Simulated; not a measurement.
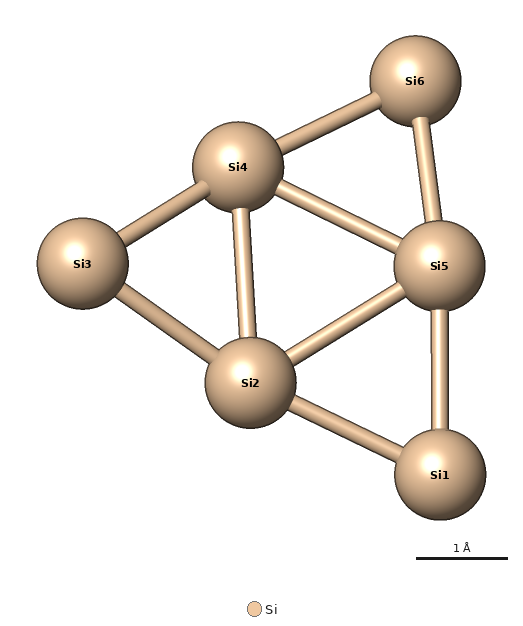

Fig. 1: The structure (ball-and-stick view of the molecule without its box, seen at a tilt; atoms are numbered from 1 in the order of the input). An atom can appear more than once, as a periodic image. Bond lengths as drawn: Si–Si 2.31 to 2.49 Å.

## Si: single-point calculation

The run: single-point calculation of Si (6 atoms in the cell). Method and program: DFT, PBE, plane waves, PAW, spin-polarised.

The structure derives from an entry of the Crystallography Open Database. Figures and captions count atoms from 1; the log counts them from 0 in places.

**Input**
```yaml
crystal:
  lattice:
    - [12.6, 0.0, 0.0]
    - [0.0, 12.9, 0.0]
    - [0.0, 0.0, 13.2]
  atoms:
    - { symbol: Si, position: [0.4183475393, 0.671021503, 0.419699899], spin: 0.4 }
    - { symbol: Si, position: [0.4128480892, 0.5541974092, 0.5536082874], spin: 0.4 }
    - { symbol: Si, position: [0.4013660294, 0.4121164834, 0.6591304667], spin: 0.4 }
    - { symbol: Si, position: [0.5479372032, 0.414196977, 0.5544200728], spin: 0.4 }
    - { symbol: Si, position: [0.5288842183, 0.5278144582, 0.4033668362], spin: 0.4 }
    - { symbol: Si, position: [0.6737457941, 0.4193333323, 0.4261644213], spin: 0.4 }
  symmetry: { detect: false }
basis:
  ecutwfc: "550 eV"
kpoints:
  mp_grid: { grid: [1, 1, 1] }
hamiltonian:
  xc: pbe
scf:
  occupations: { method: tetrahedron }
output:
  forces: true
  eigenvalues: true
magnetization:
  spin_polarized: true
```

Hardware: 4 threads of Intel Xeon (Granite Rapids), 32 GiB of memory available, shared host.

Launch command:
```bash
dft run input.yaml --threads 4 --pin off --max-ram 11264MiB --backend cpu --events-out ev --progress --plain --runs-dir out
```

**What the program printed**
```
Warning: scf.occupations.method: one k-point leaves the tetrahedra no width, so the bands are filled by fermi_dirac at 0.0002 eV. In a gap the Fermi level, from which typed energy windows count, stands in the middle, and a product that sums over its own mesh keeps the tetrahedra and counts from the valence top. Type a smearing to choose the width, or fixed for an insulator
Engine: dft, x86_64-unknown-linux-gnu
Pseudopotentials: kind: paw
Pseudopotential: Si, paw, valence charge 4, recommended cutoff 420 eV (normal), Si.paw
Functional definition: PBE
  parameter kappa = 0.804
  parameter beta = 0.06672455060314922
  exchange = pbe_x(kappa = kappa, mu = beta*pi^2/3)
  correlation = pbe_c(beta = beta)
Crystal: 6 atoms, lattice volume = 2145.528 Å³
Basis set: ecut = 550 eV, 62899 PW (Γ), exchange–correlation on 200×200×216 points (8 copies of the dense FFT grid, shifted against one another)
Bands: 20, of which v1, the nominal top of the filled ones, is band 12 counted from 1 (11 counted from 0)
Symmetry: 1 space group operations
k-points: 1
Non-local potential: Si, projectors of the file, l = 0: 2, l = 1: 2, l = 2: 2
PAW form: soft (Blöchl's): semilocal exchange-correlation on the pseudo side does not see the compensation charge
PAW one-centre angular grid: Si, 110 points (default); XC on 64 Gauss nodes
Initial density: superposition of atomic densities (neutral atoms: chi_scale 0, normalization atom)
Starting moments: Σ|m| = 2.4 μB on 6 of 6 sites
Initial wavefunctions: pseudopotential atomic-orbital guess
Functional: x = pbe(κ = 0.804, μ = 0.2195149727645171), c = pbe(β = 0.06672455060314922)
SCF iter   1: F=—  HF=-3808.213987 eV  |F-HF|=—  |Δ(HF+E_count)|=         —  Δρ=5.84e-3 (↑4.24e-3 ↓5.84e-3)  dr2=4.99e0  dr2_m=5.83e-2  M=2.000 μB ∫|m|=2.006 μB  β_m=0.30  ethr=3.10e-3  ⟨swp⟩=14.0  Hψ=331  notcnv=0
preconditioner: auto → Resta (q_TF=auto, 1.290 Å⁻¹)  ε∞=1.5  [insulator: Δε(μ)=0.320 eV  Ē_g=5.064 eV  σ=0.000 eV  W_gap=1.00  n_scr=80 (ndim 8)  ℏωp=3.4 eV  f_vac=0.782  D(μ)=0.00/eV (n_scr^D=0)  ε∞_Penn≈1.5  vacuum switching on, ρ_ref=1.9e-3 e/Å³]
spin=Collinear: Resta preconditioning applied to the charge; magnetization (m = ρ↑ − ρ↓) channel mixes plain (no charge-response kernel on spin).
SCF iter   2: F=—  HF=-3807.084317 eV  |F-HF|=—  |Δ(HF+E_count)|=    1.13e0  Δρ=3.58e-3 (↑2.61e-3 ↓3.58e-3)  dr2=1.01e0  dr2_m=3.67e-2  M=2.000 μB ∫|m|=2.014 μB  β_m=0.30  ethr=3.10e-3  ⟨swp⟩=3.5  Hψ=114  notcnv=0  defer=2
spin-set hold released at iteration 2 (site moments show no strong build): the magnetisation degrees of freedom join the quasi-Newton model from the next iteration; the mixer history was kept
SCF iter   3: F=—  HF=-3806.846189 eV  |F-HF|=—  |Δ(HF+E_count)|=   2.38e-1  Δρ=2.00e-3 (↑1.35e-3 ↓2.00e-3)  dr2=1.83e-1  dr2_m=2.16e-2  M=2.000 μB ∫|m|=2.033 μB  β_m=0.30  ethr=3.10e-3  ⟨swp⟩=4.0  Hψ=79  notcnv=0  defer=2
SCF iter   4: F=—  HF=-3806.843133 eV  |F-HF|=—  |Δ(HF+E_count)|=   3.06e-3  Δρ=8.38e-4 (↑7.16e-4 ↓8.38e-4)  dr2=1.77e-2  dr2_m=8.41e-3  M=2.000 μB ∫|m|=2.070 μB  β_m=0.49  ethr=7.61e-4  ⟨swp⟩=3.5  Hψ=81  notcnv=0  defer=2
SCF iter   5: F=—  HF=-3806.868956 eV  |F-HF|=—  |Δ(HF+E_count)|=   2.58e-2  Δρ=2.97e-4 (↑2.97e-4 ↓2.57e-4)  dr2=3.07e-3  dr2_m=1.37e-3  M=2.000 μB ∫|m|=2.122 μB  β_m=0.52  ethr=7.39e-5  ⟨swp⟩=3.0  Hψ=107  notcnv=0  defer=2
SCF iter   6: F=—  HF=-3806.872695 eV  |F-HF|=—  |Δ(HF+E_count)|=   3.74e-3  Δρ=1.83e-4 (↑1.83e-4 ↓1.60e-4)  dr2=2.59e-3  dr2_m=4.96e-4  M=2.000 μB ∫|m|=2.139 μB  β_m=0.49  ethr=1.28e-5  ⟨swp⟩=3.5  Hψ=88  notcnv=0  defer=2
SCF iter   7: F=—  HF=-3806.873789 eV  |F-HF|=—  |Δ(HF+E_count)|=   1.09e-3  Δρ=9.72e-5 (↑9.72e-5 ↓8.93e-5)  dr2=3.18e-4  dr2_m=1.57e-4  M=2.000 μB ∫|m|=2.151 μB  β_m=0.63  ethr=1.08e-5  ⟨swp⟩=3.5  Hψ=76  notcnv=0  defer=2
SCF iter   8: F=—  HF=-3806.874374 eV  |F-HF|=—  |Δ(HF+E_count)|=   5.85e-4  Δρ=3.32e-5 (↑3.32e-5 ↓2.87e-5)  dr2=4.21e-5  dr2_m=1.69e-5  M=2.000 μB ∫|m|=2.162 μB  β_m=0.60  ethr=1.33e-6  ⟨swp⟩=3.0  Hψ=90  notcnv=0  defer=2
SCF iter   9: F=—  HF=-3806.874403 eV  |F-HF|=—  |Δ(HF+E_count)|=   2.88e-5  Δρ=1.10e-5 (↑1.10e-5 ↓9.45e-6)  dr2=3.30e-6  dr2_m=1.85e-6  M=2.000 μB ∫|m|=2.166 μB  β_m=0.62  ethr=1.75e-7  ⟨swp⟩=3.5  Hψ=90  notcnv=0  defer=2
SCF iter  10: F=—  HF=-3806.874409 eV  |F-HF|=—  |Δ(HF+E_count)|=   6.29e-6  Δρ=4.47e-6 (↑4.43e-6 ↓4.47e-6)  dr2=7.65e-7  dr2_m=3.51e-7  M=2.000 μB ∫|m|=2.167 μB  β_m=0.64  ethr=1.37e-8  ⟨swp⟩=3.5  Hψ=92  notcnv=0  defer=2
SCF iter  11: F=—  HF=-3806.874411 eV  |F-HF|=—  |Δ(HF+E_count)|=   1.36e-6  Δρ=2.28e-6 (↑2.17e-6 ↓2.28e-6)  dr2=1.44e-6  dr2_m=5.41e-8  M=2.000 μB ∫|m|=2.167 μB  β_m=0.50  ethr=3.19e-9  ⟨swp⟩=4.0  Hψ=93  notcnv=0  defer=2
SCF iter  12: F=—  HF=-3806.874411 eV  |F-HF|=—  |Δ(HF+E_count)|=   7.37e-8  Δρ=1.04e-6 (↑9.52e-7 ↓1.04e-6)  dr2=3.00e-8  dr2_m=1.67e-8  M=2.000 μB ∫|m|=2.167 μB  β_m=0.55  ethr=4.17e-10  ⟨swp⟩=17.0  Hψ=276  notcnv=0
SCF iter  13: F=—  HF=-3806.874411 eV  |F-HF|=—  |Δ(HF+E_count)|=   5.74e-8  Δρ=4.77e-7 (↑4.07e-7 ↓4.77e-7)  dr2=5.41e-9  dr2_m=3.28e-9  M=2.000 μB ∫|m|=2.167 μB  β_m=0.60  ethr=1.25e-10  ⟨swp⟩=4.0  Hψ=118  notcnv=0
SCF iter  14: F=—  HF=-3806.874411 eV  |F-HF|=—  |Δ(HF+E_count)|=   1.25e-8  Δρ=1.99e-7 (↑1.87e-7 ↓1.99e-7)  dr2=2.67e-9  dr2_m=5.90e-10  M=2.000 μB ∫|m|=2.167 μB  β_m=0.56  ethr=2.25e-11  ⟨swp⟩=4.0  Hψ=112  notcnv=0
SCF iter  15: F=-3806.874411 eV  HF=-3806.874411 eV  |F-HF|=2.61e-10  |Δ(HF+E_count)|=   1.57e-9  Δρ=8.69e-8 (↑8.21e-8 ↓8.69e-8)  dr2=1.55e-10  dr2_m=1.29e-10  M=2.000 μB ∫|m|=2.167 μB  ethr=1.11e-11  ⟨swp⟩=3.0  Hψ=94  notcnv=0
SCF 1 converged in 15 iterations: F = -3806.874411 eV  dr2 = 1.55e-10
  greatest PAW one-centre occupation: 0.734 electrons in one spin orbital (limit 2), on the Si atom at site 0 (counted from 0), in its partial waves of l = 0
```

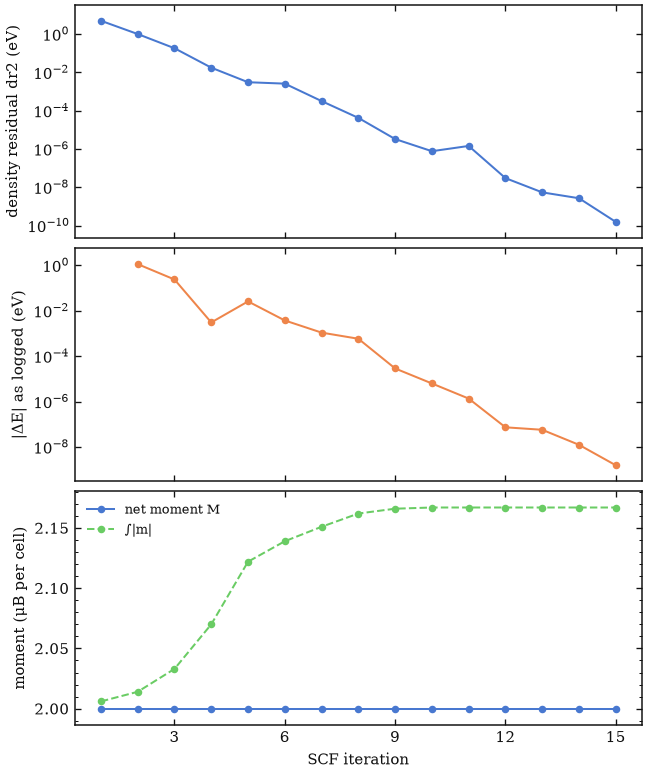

Fig. 2: Convergence of the self-consistent field: density residual dr2, size of the energy change and magnetic moment against the SCF iteration. The residual falls almost steadily, with no more than small rises. The net moment stays at 2.0 μB per cell.

```
iteration 15: the least curvature of the free energy that was read at this close is 0.691 (0.691 in the run's own bands): not negative
SCF converged after 15 iterations
Magnetization: 2.0000 μB (13.0000 up, 11.0000 down)
Absolute magnetization: 2.1764 μB (∫|ρ↑−ρ↓|, with the PAW one-centre terms)
Spin contamination: 0.0128 ħ² per cell (⟨S²⟩ above its minimum at these occupations)
Per-site moments (μB) at R_I (Å): [(0.13313058354948398, 0.9584788258195852), (0.06685269982880042, 0.9514719788077186), (0.11641532780889072, 0.9514719788077186), (0.06759144600787592, 0.9515966864642282), (0.06409835061959164, 0.9568270981303136), (0.12971380871882127, 0.9568270981303136)]
Free energy (F): -3806.874411 eV
Harris-Foulkes:  -3806.874411 eV  (|F-HF|=2.61e-10)
Internal energy: -3806.874411 eV  (E = F + TS)
E sigma→0 (E₀):  -3806.874411 eV
Fermi energy:    -4.290785 eV
--- Per-component energies (eV) ---
  E_band       = -199.160543
  E_kinetic    = 225.704383
  E_local      = -1924.244882  (includes V_loc(G=0)·N_el)
  E_nonlocal   = 158.383660
  E_hartree    = 810.027635
  E_xc         = -322.416106
  E_vxc        = -267.601857  (∫ρ·V_xc dr)
  E_paw        = -3073.208358  (= ΣΔE_a)
  E_vpaw       = -11.457287  (= ΣTr[D̂ρ^β])
  E_aug_tail   = 0.000016  (compensation charges beyond the density's cutoff)
  E_ewald      = 318.879242
  E_smearing   = -0.000000  (= −TS)
  E_closure    = -0.000000  (closes the sum)
  Σ components = -3806.874411   (vs F -3806.874411, Δ=0.00e0)
--- Forces (eV/Å), atoms counted from 1 ---
  atom   1  Si     0.00868518    -0.00374573    -0.00368195
  atom   2  Si     0.00932233    -0.01106645    -0.00304310
  atom   3  Si    -0.00504818    -0.00292829     0.00970464
  atom   4  Si    -0.01033675     0.01084517    -0.00333008
  atom   5  Si    -0.00096113    -0.00148803     0.00661021
  atom   6  Si    -0.00166729     0.00837280    -0.00625776
  max |Σ_I F_I| component: 1.05e-5 eV/Å
--- Band table (eV) ---
  k-point 0 ↑: bands = ["-15.1224", "-12.7306", "-12.7271", "-8.9957", "-8.8192", "-8.7957", "-6.7383", "-5.9529", "-5.9314", "-5.4266", "-5.0880", "-4.7364", "-4.6142", "-2.4480", "-2.1272", "-2.0048", "-1.7243", "-1.1913", "-1.1129", "-0.5034"]
  k-point 0 ↓: bands = ["-14.9050", "-12.4348", "-12.4048", "-8.7205", "-8.5703", "-8.5311", "-6.2198", "-5.7880", "-5.7402", "-5.2555", "-4.9124", "-3.9673", "-3.9204", "-2.2164", "-1.6963", "-1.6334", "-1.4297", "-0.9422", "-0.7628", "-0.3071"]
```

**Summary**

| quantity | value |
| --- | --- |
| outcome | converged |
| electrons treated | 24 |
| free energy | −3806.8744 eV |
| Fermi energy | −4.291 eV |
| gap on the k-point mesh | 0.65 eV |
| net moment of the cell | 2.00 μB |
| integrated absolute moment | 2.18 μB |
| largest force (length of the vector) | 0.015 eV/Å |
| wall time | 28 s (CPU time 1.8 min) |
| peak memory | 2 GiB |

**Notes**

Settings chosen away from the usual ones: scf.occupations.width removed; scf.occupations.method set to tetrahedron (from gaussian); crystal.symmetry set to {"detect": false}; basis.ecutwfc set to 550 eV (from 420).
